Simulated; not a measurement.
# Lattice vibrations of RbBr along high-symmetry lines

RbBr (space group Fm3̄m, No. 225); a = 6.668 Å. Frequencies computed with LDA by density-functional perturbation theory on 4 × 4 × 4 wavevectors (a plane-wave cutoff of 420 eV and 8 × 8 × 8 k-points), at the computed lattice constants. The density of states beside it is slightly smoothed.

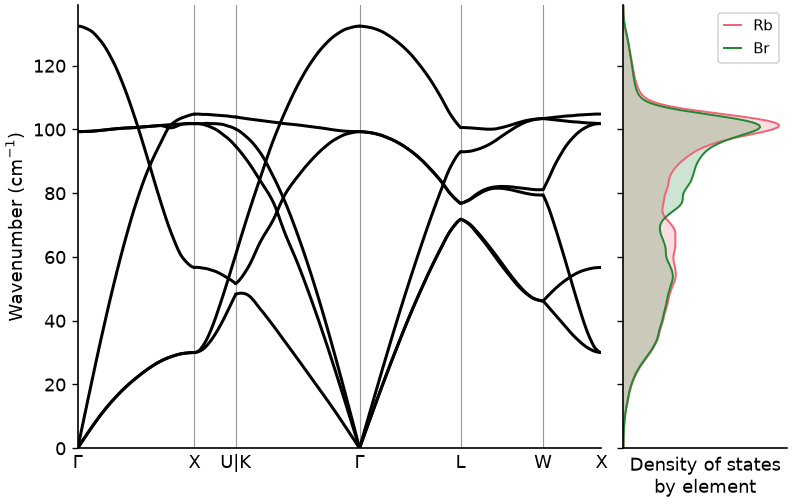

With two atoms in the primitive cell there are six branches, three of them acoustic. The highest frequency on these lines is 132 cm⁻¹, at Γ. The density of states peaks near 101 cm⁻¹; half of all modes lie below 82.0 cm⁻¹. The slopes of the acoustic branches next to Γ give speeds of sound towards X of 1.1 km/s for the two transverse waves and 3.5 km/s for the longitudinal one. At 300 K the thermal energy kT corresponds to 209 cm⁻¹; the harmonic heat capacity then reaches 99 % of the classical 3R per mole of atoms. The zero-point energy comes to 14.2 meV per atom. Close to Γ the long-range electric field of the longitudinal optical vibrations matters: towards X the highest mode starts at 132 cm⁻¹, while without that field no zone-centre mode would lie above 99.2 cm⁻¹.

| point | frequencies (cm⁻¹) |
| --- | --- |
| Γ | 0.0 (3×), 99.3 (2×), 132 |
| X | 30.0 (2×), 56.7, 102 (2×), 105 |
| U, K | 48.3, 51.6, 60.7, 94.7, 100, 104 |
| L | 71.8 (2×), 76.8 (2×), 93.0, 101 |
| W | 46.2 (2×), 79.4, 81.1, 103 (2×) |

Measured cost: 90 s on 4 threads of Arm Neoverse V1, shared host (DFPT phonons, LDA, RbBr, 2 atoms, k-mesh 8×8×8, cutoff 420 eV, q-mesh 4×4×4).
